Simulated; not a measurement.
# V_Br (site 2) (−1) in a 48-atom cell of BaBr2 (Pnma)

How does the lattice of BaBr2 (Pnma) respond to V_Br (site 2) at charge −1, and which states lie at the filling edge? The model is a cell of 48 host atoms with 1 Br taken out.

Method: plane-wave PAW DFT, PBEsol and PBE0; relaxation and single points of a defect supercell at fixed charge in a uniform background.

### 1. The starting structure

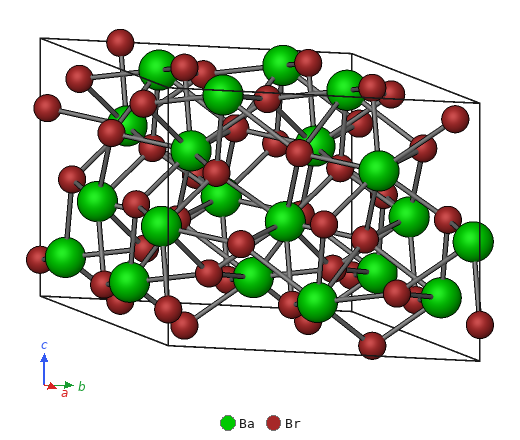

Start, viewed slightly off an axis; barium green, bromine red. Some periodic images of atoms are drawn too.

The cell holds 47 atoms: 16 Ba and 31 Br. Cell: a = 16.301 Å, b = 12.755 Å, c = 9.828 Å, α = 90.0°, β = 90.0°, γ = 50.3°. It derives from BaBr2 (space group Pnma). Nearest the centre at fractional (0.741, 0.375, 0.430): Ba27 at 3.18 Å, Ba29 at 3.20 Å, Ba30 at 3.20 Å, Ba32 at 3.26 Å, Br47 at 3.65 Å, Br23 at 3.65 Å, Br37 at 3.76 Å, Br14 at 3.76 Å. The cell carries charge −1.

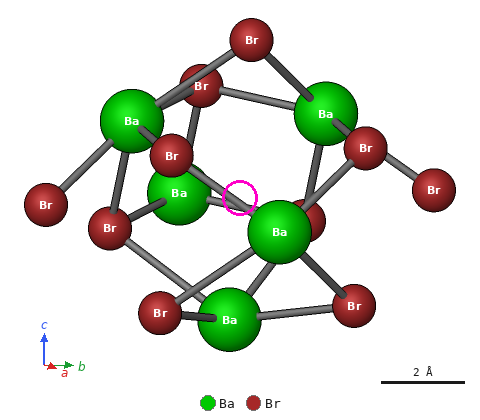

The atoms within 5 Å of the centre. A ring marks the centre wherever it is empty.

Structure file:

```xyz
47
Lattice="16.3012 0.0000 0.0000 8.1506 9.8114 0.0000 0.0000 0.0000 9.8277" Properties=species:S:1:pos:R:3 pbc="T T T"
Ba    2.0172    1.2264    8.6716
Ba   10.1678    6.1321    8.6716
Ba    6.1334    3.6793    1.1561
Ba   14.2840    8.5850    1.1561
Ba    6.0925    6.1321    6.0700
Ba    6.0925    1.2264    6.0700
Ba   10.2087    8.5850    3.7578
Ba   10.2087    3.6793    3.7578
Br    8.3780    6.1321    1.6628
Br    8.3780    1.2264    1.6628
Br    7.9232    8.5850    8.1649
Br    7.9232    3.6793    8.1649
Br    4.3027    1.2264    3.2510
Br   12.4533    6.1321    3.2510
Br    3.8479    3.6793    6.5767
Br   11.9985    8.5850    6.5767
Br   11.0605    8.5850    0.6900
Br   11.0605    3.6793    0.6900
Br    5.2407    6.1321    9.1377
Br    5.2407    1.2264    9.1377
Br    6.9852    3.6793    4.2238
Br   15.1358    8.5850    4.2238
Br    1.1654    1.2264    5.6039
Br    9.3160    6.1321    5.6039
Ba   10.1678    1.2264    8.6716
Ba   18.3184    6.1321    8.6716
Ba   14.2840    3.6793    1.1561
Ba   22.4346    8.5850    1.1561
Ba   14.2431    6.1321    6.0700
Ba   14.2431    1.2264    6.0700
Ba   18.3593    8.5850    3.7578
Ba   18.3593    3.6793    3.7578
Br   16.5286    6.1321    1.6628
Br   16.5286    1.2264    1.6628
Br   16.0738    8.5850    8.1649
Br   16.0738    3.6793    8.1649
Br   12.4533    1.2264    3.2510
Br   20.6039    6.1321    3.2510
Br   11.9985    3.6793    6.5767
Br   20.1491    8.5850    6.5767
Br   19.2111    8.5850    0.6900
Br   19.2111    3.6793    0.6900
Br   13.3913    6.1321    9.1377
Br   13.3913    1.2264    9.1377
Br   23.2864    8.5850    4.2238
Br    9.3160    1.2264    5.6039
Br   17.4666    6.1321    5.6039
```

The host's dielectric constants go in as inputs: (3.83, 3.85, 3.88) for the electrons alone, (11.31, 10.18, 11.19) with the ions, computed on the host (DFPT, PBEsol).

The cell's shortest repeat is 9.8 Å.

### 2. Relaxation, PBEsol

Random displacements of about 0.05 Å break the site symmetry at the start, so that the relaxation can reach a distorted minimum if there is one. Forces are taken at the zone centre alone. The cell holds 1 electron more than the neutral one, with a uniform background that keeps it neutral on the whole.

qm1.relax/input.yaml

```yaml
crystal:
  lattice:
    - [8.15060907, 0.0, 0.0]
    - [8.15060907, 9.81140041, 0.0]
    - [0.0, 0.0, 9.8277334]
  atoms:
    - { symbol: Ba, position: [0.122494, 0.125, 0.882365] }
    - { symbol: Ba, position: [0.622494, 0.625, 0.882365] }
    - { symbol: Ba, position: [0.377506, 0.375, 0.117635] }
    - { symbol: Ba, position: [0.877506, 0.875, 0.117635] }
    - { symbol: Ba, position: [0.122494, 0.625, 0.617635] }
    - { symbol: Ba, position: [0.622494, 0.125, 0.617635] }
    - { symbol: Ba, position: [0.377506, 0.875, 0.382365] }
    - { symbol: Ba, position: [0.877506, 0.375, 0.382365] }
    - { symbol: Br, position: [0.402902, 0.625, 0.1692] }
    - { symbol: Br, position: [0.902902, 0.125, 0.1692] }
    - { symbol: Br, position: [0.097098, 0.875, 0.8308] }
    - { symbol: Br, position: [0.597098, 0.375, 0.8308] }
    - { symbol: Br, position: [0.402902, 0.125, 0.3308] }
    - { symbol: Br, position: [0.902902, 0.625, 0.3308] }
    - { symbol: Br, position: [0.097098, 0.375, 0.6692] }
    - { symbol: Br, position: [0.597098, 0.875, 0.6692] }
    - { symbol: Br, position: [0.482013, 0.875, 0.070213] }
    - { symbol: Br, position: [0.982013, 0.375, 0.070213] }
    - { symbol: Br, position: [0.017987, 0.625, 0.929787] }
    - { symbol: Br, position: [0.517987, 0.125, 0.929787] }
    - { symbol: Br, position: [0.482013, 0.375, 0.429787] }
    - { symbol: Br, position: [0.982013, 0.875, 0.429787] }
    - { symbol: Br, position: [0.017987, 0.125, 0.570213] }
    - { symbol: Br, position: [0.517987, 0.625, 0.570213] }
  supercell: [2, 1, 1]
  defects: [{ vacancy: 44 }]
total_charge: -1
basis:
  ecutwfc: 420
  xc_grid: 2
hamiltonian:
  xc: pbesol
kpoints:
  mp_grid: { grid: [1, 1, 1] }
scf:
  occupations: { method: fixed }
  max_iter: 100
output:
  forces: true
  charged_corrections:
    epsilon: [3.83, 3.85, 3.88]
    static_epsilon: [11.31, 10.18, 11.19]
    defect_position: [0.740824, 0.375, 0.428692]
relax:
  f_tol: 0.02
  max_steps: 60
  random_displacement: { amplitude: 0.05, seed: 1926 }
checkpoint:
  write: "../qm1.relax.run"
  compress: false
  write_wavefunctions: true
  write_every: 100000
```

Command:

```
dft run input.yaml --threads 16 --pin off --max-ram 26378MiB --backend cpu --events-out ev --progress --plain --runs-dir out
```

Numbers of over 12 decimals in the logs are rounded to 6 here.

The log of the run:

```text
[... repeated set-up lines and file paths are left out, and long positions are rounded to six places ...]
Engine: dft, x86_64-unknown-linux-gnu
Pseudopotentials: kind: paw
Pseudopotential: Ba, paw, valence charge 10, recommended cutoff 420 eV (normal), Ba.paw
Pseudopotential: Br, paw, valence charge 7, recommended cutoff 420 eV (normal), Br.paw
Functional definition: PBEsol
  exchange = pbesol_x
  correlation = pbesol_c
Crystal: 47 atoms, lattice volume = 1571.826 Å³
Basis set: ecut = 420 eV, 30695 PW (Γ), exchange–correlation on 240×180×144 points (8 copies of the dense FFT grid, shifted against one another)
Bands: 236, of which v1, the nominal top of the filled ones, is band 189 counted from 1 (188 counted from 0)
Symmetry: 1 space group operations
k-points: 1
Non-local potential: Ba, projectors of the file, l = 0: 3, l = 1: 2, l = 2: 2, l = 3: 2
Non-local potential: Br, projectors of the file, l = 0: 2, l = 1: 2, l = 2: 2
PAW form: soft (Blöchl's): semilocal exchange-correlation on the pseudo side does not see the compensation charge
PAW frozen core: Ba, regenerated for the run's functional, and the local potential with it (the file was generated under x = pbe(κ = 0.804, μ = 0.219515), c = pbe(β = 0.066725))
PAW frozen core: Br, regenerated for the run's functional, and the local potential with it (the file was generated under x = pbe(κ = 0.804, μ = 0.219515), c = pbe(β = 0.066725))
PAW one-centre angular grid: Ba, 194 points (default); XC on 64 Gauss nodes
PAW one-centre angular grid: Br, 110 points (default); XC on 64 Gauss nodes
Initial density: superposition of atomic densities (neutral atoms scaled as one to the charged cell's electrons: chi_scale 0, normalization atom), corrected by the library's trained network
Initial wavefunctions: pseudopotential atomic-orbital guess
Functional: x = pbesol(κ = 0.804, μ = 0.123457), c = pbesol(β = 0.046)
SCF iter   1: F=—  HF=-178728.894950 eV  |F-HF|=—  |Δ(HF+E_count)|=         —  Δρ=5.91e-3  dr2=4.66e0  ethr=1.77e-3  ⟨swp⟩=7.0  Hψ=996  notcnv=0  defer=47
preconditioner: auto → Resta (q_TF=auto, 2.151 Å⁻¹)  ε∞=3.1  [insulator: Δε(μ)=1.212 eV  Ē_g=11.882 eV  n_scr=268 (ndim 8)  ℏωp=17.4 eV  f_vac=0.008  ε∞_Penn≈3.1]
SCF iter   2: F=—  HF=-178728.099536 eV  |F-HF|=—  |Δ(HF+E_count)|=   7.95e-1  Δρ=3.20e-3  dr2=8.65e-1  ethr=1.23e-3  ⟨swp⟩=7.0  Hψ=527  notcnv=0  defer=45
SCF iter   3: F=—  HF=-178728.021529 eV  |F-HF|=—  |Δ(HF+E_count)|=   7.80e-2  Δρ=1.50e-3  dr2=3.65e-1  ethr=2.29e-4  ⟨swp⟩=7.0  Hψ=371  notcnv=0  defer=45
SCF iter   4: F=—  HF=-178728.017590 eV  |F-HF|=—  |Δ(HF+E_count)|=   3.94e-3  Δρ=1.19e-3  dr2=2.04e-1  ethr=9.65e-5  ⟨swp⟩=9.0  Hψ=322  notcnv=0  defer=45
SCF iter   5: F=—  HF=-178728.008513 eV  |F-HF|=—  |Δ(HF+E_count)|=   9.08e-3  Δρ=9.13e-4  dr2=1.46e-1  ethr=5.39e-5  ⟨swp⟩=1.0  Hψ=252  notcnv=0  defer=45
SCF iter   6: F=—  HF=-178727.991650 eV  |F-HF|=—  |Δ(HF+E_count)|=   1.69e-2  Δρ=4.10e-4  dr2=3.29e-2  ethr=3.86e-5  ⟨swp⟩=6.0  Hψ=203  notcnv=0  defer=45
SCF iter   7: F=—  HF=-178727.987186 eV  |F-HF|=—  |Δ(HF+E_count)|=   4.46e-3  Δρ=4.99e-5  dr2=3.30e-4  ethr=8.71e-6  ⟨swp⟩=7.0  Hψ=205  notcnv=0  defer=45
SCF iter   8: F=—  HF=-178727.987699 eV  |F-HF|=—  |Δ(HF+E_count)|=   5.13e-4  Δρ=1.62e-5  dr2=1.96e-5  ethr=8.72e-8  ⟨swp⟩=4.0  Hψ=383  notcnv=0  defer=45
SCF iter   9: F=-178727.987696 eV  HF=-178727.987696 eV  |F-HF|=2.55e-7  |Δ(HF+E_count)|=   2.42e-6  Δρ=4.06e-6  dr2=6.85e-7  ethr=2.65e-9  ⟨swp⟩=6.0  Hψ=746  notcnv=0
SCF 1 converged in 9 iterations: F = -178727.987696 eV  dr2 = 6.85e-7
  greatest PAW one-centre occupation: 0.955 electrons in one spin orbital (limit 2), on the Ba atom at site 26 (counted from 0), in its partial waves of l = 0
relax step   1: F+E_penalty+E_count = -178727.98769584 eV  Δ(F+E_penalty+E_count) = +0.000e0 eV  max|allowed force component| = 3.354e-1 eV/Å  Δτ_max = 0.0000 Å  (9 SCF iters, dr2 threshold 1.00e-5 eV, accepted)
[... the SCF cycles and remarks between the steps are left out from here to the last step ...]
relax step   2: F+E_penalty+E_count = -178728.26230163 eV  Δ(F+E_penalty+E_count) = -2.746e-1 eV  max|allowed force component| = 1.264e-1 eV/Å  Δτ_max = 0.1631 Å  (6 SCF iters, dr2 threshold 7.03e-6 eV, accepted)
relax step   3: F+E_penalty+E_count = -178728.29745217 eV  Δ(F+E_penalty+E_count) = -3.515e-2 eV  max|allowed force component| = 1.145e-1 eV/Å  Δτ_max = 0.1095 Å  (6 SCF iters, dr2 threshold 9.98e-7 eV, accepted)
relax step   4: F+E_penalty+E_count = -178728.31586712 eV  Δ(F+E_penalty+E_count) = -1.841e-2 eV  max|allowed force component| = 3.199e-2 eV/Å  Δτ_max = 0.0713 Å  (6 SCF iters, dr2 threshold 1.86e-6 eV, accepted)
SCF iter   1: F=—  HF=-178728.322050 eV  |F-HF|=—  |Δ(HF+E_count)|=         —  Δρ=5.35e-4  dr2=1.74e-2  ethr=3.68e-5  ⟨swp⟩=7.0  Hψ=477  notcnv=0  defer=45
SCF iter   2: F=—  HF=-178728.318425 eV  |F-HF|=—  |Δ(HF+E_count)|=   3.63e-3  Δρ=2.31e-4  dr2=1.71e-3  ethr=4.60e-6  ⟨swp⟩=3.0  Hψ=356  notcnv=0  defer=45
SCF iter   3: F=—  HF=-178728.317993 eV  |F-HF|=—  |Δ(HF+E_count)|=   4.32e-4  Δρ=8.80e-5  dr2=1.91e-4  ethr=4.52e-7  ⟨swp⟩=2.0  Hψ=335  notcnv=0  defer=45
SCF iter   4: F=—  HF=-178728.317970 eV  |F-HF|=—  |Δ(HF+E_count)|=   2.28e-5  Δρ=2.30e-5  dr2=1.26e-5  ethr=5.06e-8  ⟨swp⟩=3.0  Hψ=326  notcnv=0  defer=44
SCF iter   5: F=—  HF=-178728.318447 eV  |F-HF|=—  |Δ(HF+E_count)|=   4.77e-4  Δρ=4.79e-6  dr2=5.87e-7  ethr=3.34e-9  ⟨swp⟩=2.0  Hψ=335  notcnv=0  defer=43
SCF iter   6: F=-178728.318447 eV  HF=-178728.318447 eV  |F-HF|=7.63e-9  |Δ(HF+E_count)|=   2.82e-7  Δρ=1.17e-6  dr2=4.62e-8  ethr=2.65e-11  ⟨swp⟩=7.0  Hψ=850  notcnv=0
SCF 5 converged in 6 iterations: F = -178728.318447 eV  dr2 = 4.62e-8
relax step   5: F+E_penalty+E_count = -178728.31844704 eV  Δ(F+E_penalty+E_count) = -2.580e-3 eV  max|allowed force component| = 1.148e-2 eV/Å  Δτ_max = 0.0225 Å  (6 SCF iters, accepted)
NSCF: frozen V_eff on 1 k-points
the band table was solved once a step of the walk had ended and its energy, with any forces and stress, was formed, with the checks that follow a solve (1224 applications of the Hamiltonian). They found nothing against the state; [...]
SCF converged after 6 iterations
Free energy (F): -178728.318447 eV
Harris-Foulkes:  -178728.318447 eV  (|F-HF|=7.63e-9)
Internal energy: -178728.318447 eV  (E = F + TS)
E sigma→0 (E₀):  -178728.318447 eV
Fermi energy:    8.000532 eV
--- Per-component energies (eV) ---
  E_band       = -1282.407203
  E_kinetic    = 6862.852291
  E_local      = -10854.253714  (includes V_loc(G=0)·N_el)
  E_nonlocal   = 3122.074891
  E_hartree    = 2984.174314
  E_xc         = -10809.541793
  E_vxc        = -5430.006386  (∫ρ·V_xc dr)
  E_paw        = -150533.944603  (= ΣΔE_a)
  E_vpaw       = -951.420970  (= ΣTr[D̂ρ^β])
  E_aug_tail   = -0.000035  (compensation charges beyond the density's cutoff)
  E_ewald      = -19504.963108
  E_core_change = 5.283310  (= ΣΔE_core)
  E_smearing   = -0.000000  (= −TS)
  E_closure    = 0.000000  (closes the sum)
  E_deformation_potential = -12.578436  (in the stress; not in F)
  Σ components = -178728.318447   (vs F -178728.318447, Δ=0.00e0)
--- Forces (eV/Å), atoms counted from 1 ---
  atom   1  Ba     0.00287341     0.00099154     0.00006891
  atom   2  Ba    -0.00178348    -0.00155360     0.00180067
  [... 11 atoms left out ...]
  atom  14  Br     0.00334473    -0.00411476    -0.00129852
  [... 8 atoms left out ...]
  atom  23  Br    -0.00288733     0.00192496     0.00114756
  [... 3 atoms left out ...]
  atom  27  Ba     0.00494960    -0.00152452     0.00566182
  [... 1 atom left out ...]
  atom  29  Ba    -0.00147387    -0.00194657    -0.00675979
  atom  30  Ba    -0.00377287     0.00306963    -0.00682195
  [... 1 atom left out ...]
  atom  32  Ba     0.01148100    -0.00038491     0.00580373
  atom  33  Br    -0.00364205    -0.00085899    -0.00104794
  atom  34  Br    -0.00296232    -0.00015694    -0.00196836
  [... 2 atoms left out ...]
  atom  37  Br     0.00263922     0.00413320    -0.00101755
  [... 9 atoms left out ...]
  atom  47  Br    -0.00526770    -0.00242806     0.00042450
  max |Σ_I F_I| component: 5.41e-5 eV/Å
--- Charged-cell corrections in eV (Makov–Payne, q = -1.000 e, ε = [11.310, 10.180, 11.190]) ---
  F (periodic)     = -178728.318447  (uncorrected; the corrections below are reported, never added to it)
  E_corr1          = +0.157883  (monopole, q²α_M/2ε̄L, of the cell on which ε is isotropic)
  F Makov-Payne    = -178728.160564  (F + E_corr1; no measured alignment; for a localised charge, not one spread in a band: unchecked)
  no potential alignment in this run, which stands beside a crystal: run the host's input off dft write-host-input, and read the two finished runs by dft place-levels (neither reads a slab, a wire or a sheet, whose cell leaves a vacuum)
--- Band table (eV) ---
  k-point 0: bands = ["-21.4976", "-21.4930", "-21.4905", "-21.4852", [... 228 left out ...] "10.5023", "10.5380", "10.5597", "10.5870"]
--- Relaxed structure (5 steps of the walk, 5 accepted, 0 SCFs on fresh bases) ---
  F+E_penalty+E_count = -178728.31844704 eV   max|allowed force component| = 1.148e-2 eV/Å
  atoms:
    - { symbol: Ba, position: [0.060059, 0.126371, 0.883329] }
    - { symbol: Ba, position: [0.316550, 0.624175, 0.880116] }
    [... 11 atoms left out ...]
    - { symbol: Br, position: [0.453568, 0.622705, 0.330259] }
    [... 8 atoms left out ...]
    - { symbol: Br, position: [0.008309, 0.126641, 0.569865] }
    [... 3 atoms left out ...]
    - { symbol: Ba, position: [0.688157, 0.375708, 0.141783] }
    [... 1 atom left out ...]
    - { symbol: Ba, position: [0.574376, 0.608093, 0.606230] }
    - { symbol: Ba, position: [0.806947, 0.143097, 0.606374] }
    [... 1 atom left out ...]
    - { symbol: Ba, position: [0.930030, 0.375712, 0.380544] }
    - { symbol: Br, position: [0.701035, 0.623709, 0.174515] }
    - { symbol: Br, position: [0.948966, 0.127778, 0.174724] }
    [... 2 atoms left out ...]
    - { symbol: Br, position: [0.700715, 0.128518, 0.330372] }
    [... 9 atoms left out ...]
    - { symbol: Br, position: [0.759167, 0.624768, 0.569723] }
```

Elapsed: 24 s, on 16 threads of AMD EPYC 7R43, shared host; peak memory 1.8 GiB; 4.5 min of CPU time.

The steps of the relaxation:

| step | energy less that of the first step (eV) | largest force component (eV/Å) |
| --- | --- | --- |
| 1 | 0.0000 | 0.3354 |
| 2 | -0.2746 | 0.1264 |
| 3 | -0.3098 | 0.1145 |
| 4 | -0.3282 | 0.0320 |
| 5 | -0.3308 | 0.0115 |

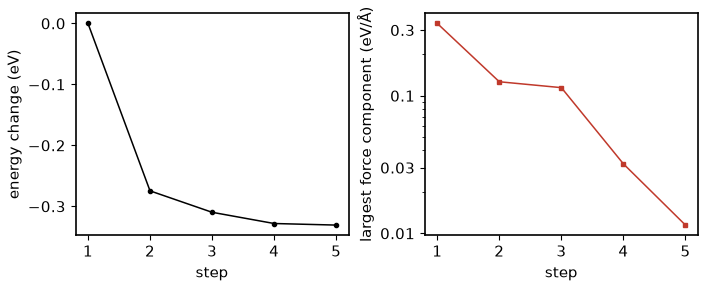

Energy and largest force along the relaxation.

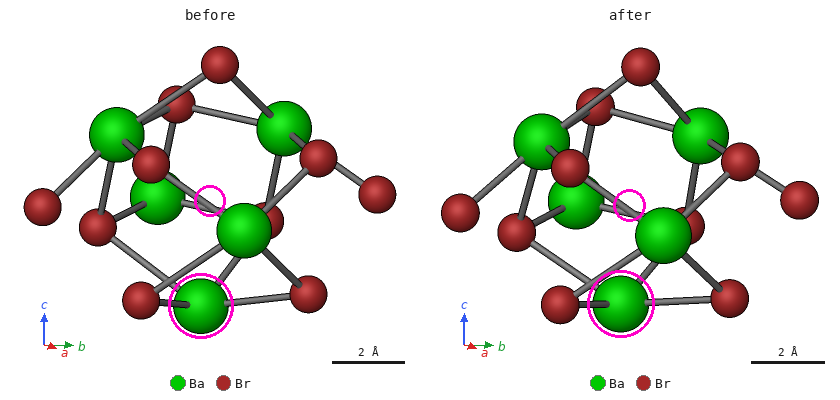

Before and after: the atoms that start within 5 Å of the centre. Ba27, which moves most, is ringed if it is among them. A ring with no atom in it marks the empty centre.

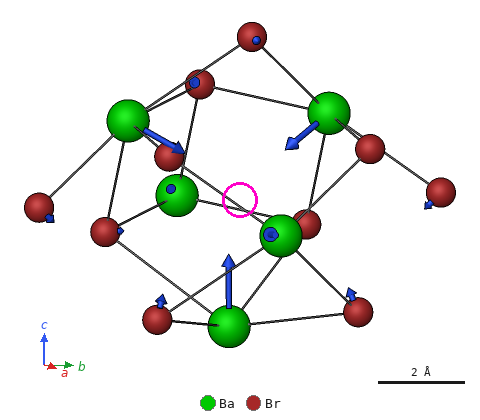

Displacements in the relaxation from the typed sites near the centre, exaggerated, the mean shift taken out; the longest in the cell stands for 0.24 Å. A ring marks the centre wherever it is empty.

The atoms that moved most (Å, from the sites as typed, ahead of the random displacement, the mean shift of all atoms taken out):

| atom | dx | dy | dz | length |
| --- | --- | --- | --- | --- |
| Ba27 | -0.007 | 0.000 | 0.244 | 0.244 |
| Ba29 | 0.074 | -0.172 | -0.105 | 0.215 |
| Ba30 | 0.075 | 0.171 | -0.104 | 0.214 |
| Ba32 | -0.139 | 0.001 | -0.011 | 0.139 |
| Br43 | 0.068 | -0.089 | -0.037 | 0.118 |
| Br44 | 0.067 | 0.088 | -0.036 | 0.116 |
| Ba2 | 0.077 | -0.015 | -0.015 | 0.080 |
| Ba25 | 0.077 | 0.013 | -0.016 | 0.079 |

The largest force component ends at 0.0115 eV/Å, within the tolerance of 0.02 eV/Å. The energy fell by 0.33 eV, counted from the randomly displaced start.

Neighbours of the ideal centre at the end:

| atom | distance (Å) |
| --- | --- |
| Ba27 | 2.957 |
| Ba30 | 2.975 |
| Ba29 | 2.984 |
| Ba32 | 3.125 |
| Br23 | 3.644 |
| Br47 | 3.652 |
| Br37 | 3.730 |
| Br14 | 3.738 |
| Br34 | 3.749 |
| Br33 | 3.760 |

(Continued in part 2 of 2.)

[Logs are printed without paths, hosts, clocks, repeated set-up lines and the standing remarks that a program may print on its own settings, such as how far it seeks lower states.]

[Hosts, paths, dates, database ids (printed as entryN), source tags and the programs' standing remarks are cut or masked in the printed files.]

[A defect's name tells the site on which it was built; relaxed atoms can leave that site.]

[For some hosts the program warned that the k-mesh of the response run may be too coarse for force constants and the static dielectric constant; such warnings are not shown here.]
